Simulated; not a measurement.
# Single-point calculation of KCl

- system: KCl (Pm-3m, 2 atoms in the cell)
- method: DFT, r2SCAN, plane waves, PAW, no spin polarisation

The structure derives from an entry of the Crystallography Open Database. The geometry comes from this level: r2SCAN. It belongs to a series of runs on one base structure; here: basis.ecutwfc = 600. Figures and captions count atoms from 1; the log counts them from 0 in places.

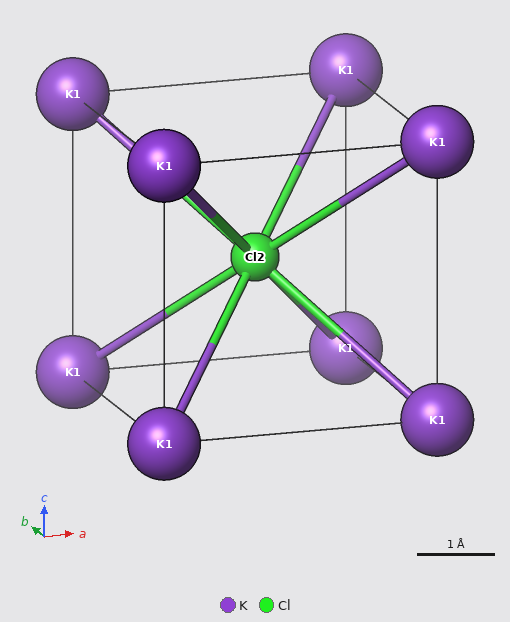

Figure 1. The input geometry (ball-and-stick view of the cell of the calculation, seen slightly off an axis; atoms are numbered from 1 in the order of the input). An atom can appear more than once, as a periodic image. Near neighbours in the periodic cell (some may lie outside the picture): K has 8 Cl at 3.27 Å; Cl has 8 K at 3.27 Å.

**Input file**
```yaml
crystal:
  lattice:
    - [3.7708085932, 0.0, 0.0]
    - [0.0, 3.7708085932, 0.0]
    - [0.0, 0.0, 3.7708085932]
  atoms:
    - { symbol: K, position: [0.0, 0.0, 0.0] }
    - { symbol: Cl, position: [0.5, 0.5, 0.5] }
kpoints:
  mp_grid: { grid: [6, 6, 6] }
hamiltonian:
  xc: r2scan
scf:
  occupations: { method: fixed }
  n_extra_bands: 4
output:
  forces: true
  stress: true
  eigenvalues: true
basis:
  ecutwfc: 600
```

Hardware: 4 threads of Arm Neoverse V1, 112 GiB of memory available, shared host.

Launched with:
```bash
dft run input.yaml --threads 4 --pin off --max-ram 3686MiB --backend cpu --events-out ev --progress --plain --runs-dir out
```

**The program's output**
```
scf.n_extra_bands = 4 over 8 filled bands (N_el = 16.0): the run solves 12 bands
Engine: dft, aarch64-unknown-linux-gnu
Pseudopotentials: kind: paw
Pseudopotential: K, paw, valence charge 9, recommended cutoff 500 eV (meta_gga), K.paw
Pseudopotential: Cl, paw, valence charge 7, recommended cutoff 500 eV (meta_gga), Cl.paw
Functional definition: r2SCAN
  parameter k0 = 0.174
  parameter k1 = 0.065
  parameter a1 = 4.9479
  exchange = r2scan_x(k0 = k0, k1 = k1, a1 = a1)
  correlation = r2scan_c
Crystal: 2 atoms, lattice volume = 53.617 Å³
Basis set: ecut = 600 eV, 1791 PW (Γ), exchange–correlation on 128×128×128 points (64 copies of the dense FFT grid, shifted against one another)
Bands: 12, of which v1, the nominal top of the filled ones, is band 8 counted from 1 (7 counted from 0)
Symmetry: 48 space group operations
Space group: Pm-3m (ITA 221), of the structure as read, at distance tolerance 3.8e-5 Å
k-points: 20 of 216
Non-local potential: K, projectors of the file, l = 0: 3, l = 1: 2, l = 2: 2
Non-local potential: Cl, projectors of the file, l = 0: 2, l = 1: 2, l = 2: 2
PAW form: soft (Blöchl's): semilocal exchange-correlation on the pseudo side does not see the compensation charge
PAW frozen core: K, regenerated for the run's functional (the file was generated under x = pbe(κ = 0.804, μ = 0.2195149727645171), c = pbe(β = 0.06672455060314922))
PAW frozen core: Cl, regenerated for the run's functional (the file was generated under x = pbe(κ = 0.804, μ = 0.2195149727645171), c = pbe(β = 0.06672455060314922))
PAW one-centre angular grid: K, 302 points (default); XC on 160 Gauss nodes
PAW one-centre angular grid: Cl, 302 points (default); XC on 160 Gauss nodes
Initial density: superposition of atomic densities (neutral atoms: chi_scale 0, normalization atom), corrected by the library's trained network
Initial wavefunctions: pseudopotential atomic-orbital guess
Functional: x = r2scan, c = r2scan; τ floored in thin density (d = 2e-4 eV/Å³)
SCF iter   1: F=—  HF=-2630.359564 eV  |F-HF|=—  |Δ(HF+E_count)|=         —  Δρ=4.35e-3  dr2=5.30e-3  dr2_τ=1.45e-3  ethr=1.77e-3  ⟨swp⟩=4.7  Hψ=1331  notcnv=0  defer=18
preconditioner: auto → none  [insulator: Δε(μ)=5.810 eV  Ē_g=16.307 eV  n_scr=6 (ndim 8)  ℏωp=19.0 eV  f_vac=0.004  ε∞_Penn≈2.4]
SCF iter   2: F=—  HF=-2630.375337 eV  |F-HF|=—  |Δ(HF+E_count)|=   1.58e-2  Δρ=1.83e-3  dr2=7.30e-4  dr2_τ=7.36e-5  ethr=3.31e-5  ⟨swp⟩=3.0  Hψ=614  notcnv=0  defer=36
SCF iter   3: F=—  HF=-2630.375407 eV  |F-HF|=—  |Δ(HF+E_count)|=   6.95e-5  Δρ=4.53e-4  dr2=4.47e-5  dr2_τ=1.06e-5  ethr=4.56e-6  ⟨swp⟩=2.4  Hψ=410  notcnv=0  defer=36
SCF iter   4: F=—  HF=-2630.375417 eV  |F-HF|=—  |Δ(HF+E_count)|=   9.95e-6  Δρ=8.96e-5  dr2=1.71e-6  dr2_τ=1.06e-6  ethr=2.80e-7  ⟨swp⟩=2.9  Hψ=389  notcnv=0  defer=23
iter 5 did not close the SCF: its close was put off for the readings that it lacked (scf_convergence_deferred on its scf_iter line)
SCF iter   5: F=-2630.375418 eV  HF=-2630.375418 eV  |F-HF|=3.02e-8  |Δ(HF+E_count)|=   6.52e-7  Δρ=1.26e-5  dr2=2.42e-8  dr2_τ=8.82e-9  ethr=1.07e-8  ⟨swp⟩=2.0  Hψ=380  notcnv=0  defer=28
SCF iter   6: F=-2630.375418 eV  HF=-2630.375418 eV  |F-HF|=5.16e-10  |Δ(HF+E_count)|=   3.44e-8  Δρ=2.18e-6  dr2=1.78e-9  dr2_τ=2.57e-10  ethr=1.51e-10  ⟨swp⟩=5.4  Hψ=1523  notcnv=0
SCF 1 converged in 6 iterations: F = -2630.375418 eV  dr2 = 1.78e-9
  greatest PAW one-centre occupation: 0.989 electrons in one spin orbital (limit 2), on the K atom at site 0 (counted from 0), in its partial waves of l = 0
```

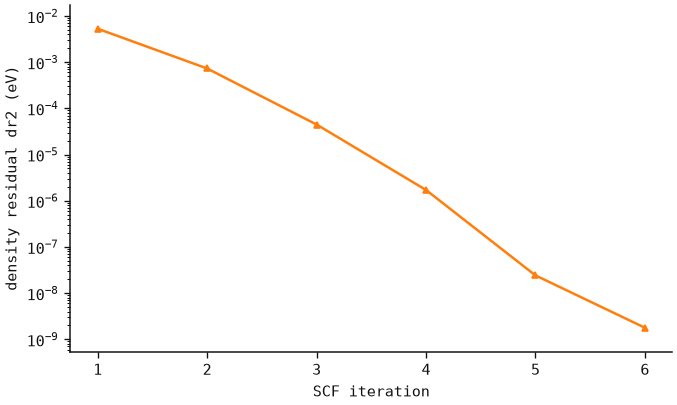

Figure 2. Convergence of the self-consistent field: density residual dr2 against the SCF iteration. The residual falls at every step.

```
SCF converged after 6 iterations
Free energy (F): -2630.375418 eV
Harris-Foulkes:  -2630.375418 eV  (|F-HF|=5.16e-10)
Internal energy: -2630.375418 eV  (E = F + TS)
E sigma→0 (E₀):  -2630.375418 eV
Fermi energy:    2.178033 eV
--- Per-component energies (eV) ---
  E_band       = -124.577717
  E_kinetic    = 415.725311
  E_local      = -735.220010  (includes V_loc(G=0)·N_el)
  E_nonlocal   = 40.790701
  E_hartree    = 239.327182
  E_xc         = -239.060266
  E_vxc        = -322.388348  (∫ρ·V_xc dr)
  E_paw        = -1454.412661  (= ΣΔE_a)
  E_vpaw       = -20.446753  (= ΣTr[D̂ρ^β])
  E_aug_tail   = 0.000019  (compensation charges beyond the density's cutoff)
  E_vtau       = 18.307925  (kinetic-family band-sum trace: ∫τ·v_τ [+ j·A + Jᵃ·Aᵃ] dr)
  E_ewald      = -897.193102
  E_core_change = -0.332592  (= ΣΔE_core)
  E_smearing   = -0.000000  (= −TS)
  E_closure    = -0.000000  (closes the sum)
  Σ components = -2630.375418   (vs F -2630.375418, Δ=0.00e0)
--- Forces (eV/Å), atoms counted from 1 ---
  atom   1  K     -0.00000000     0.00000000     0.00000000
  atom   2  Cl     0.00000000     0.00000000     0.00000000
  max |Σ_I F_I| component: 7.89e-31 eV/Å
--- Stress (GPa, compression-positive) ---
        0.001477      -0.000000       0.000000
        0.000000       0.001477       0.000000
       -0.000000       0.000000       0.001477
  P = ⅓ Tr σ = 0.0015 GPa (0.015 kbar)
--- Band table (eV; the first three rows and the last of 20) ---
  k-point 0: bands = ["-26.8347", "-11.0490", "-9.4423", "-9.4423", "-9.4423", "1.9630", "1.9630", "1.9630", "7.9810", "9.2590", "9.2590", "13.6980"]
  k-point 1: bands = ["-26.8288", "-11.0832", "-9.4330", "-9.4330", "-9.4169", "1.4529", "1.9589", "1.9589", "8.6143", "9.5006", "9.8724", "13.6089"]
  k-point 2: bands = ["-26.8169", "-11.1569", "-9.4143", "-9.4143", "-9.3542", "0.6274", "1.9495", "1.9495", "9.9280", "10.1640", "11.0902", "13.5613"]
  k-point 19: bands = ["-26.7689", "-10.5747", "-9.6375", "-9.6375", "-9.6375", "0.7203", "0.7203", "0.7203", "11.7865", "11.7865", "11.7865", "13.1135"]
```

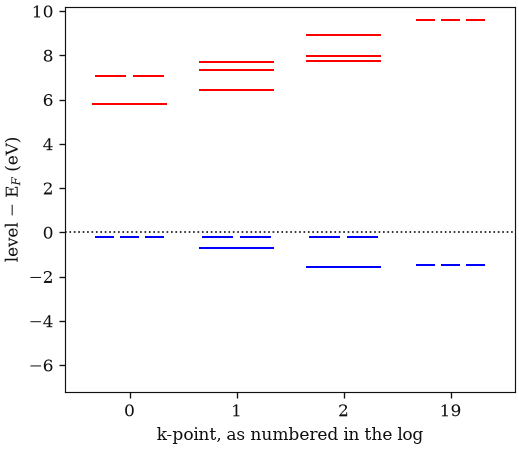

Figure 3. Kohn–Sham levels near the Fermi level (dotted) at the few k-points that the log prints; levels within 0.02 eV of each other stand side by side. Among these points the highest filled and lowest empty levels are 6.02 eV apart; the gap on the full mesh, 5.80 eV, has an edge at a point that isn't printed.

**Key numbers**

- outcome: converged
- space group (tolerance 0.01 Å): Pm-3m (221)
- electrons treated: 16
- free energy: −2630.3754 eV
- Fermi energy: 2.178 eV
- gap on the k-point mesh: 5.80 eV
- pressure: 0.00 GPa
- largest force (length of the vector): under 0.001 eV/Å
- wall time: 1.1 s (CPU time 3.7 s)
- peak memory: 0.44 GiB

**Notes**

Settings chosen away from the usual ones: basis.ecutwfc = 600.
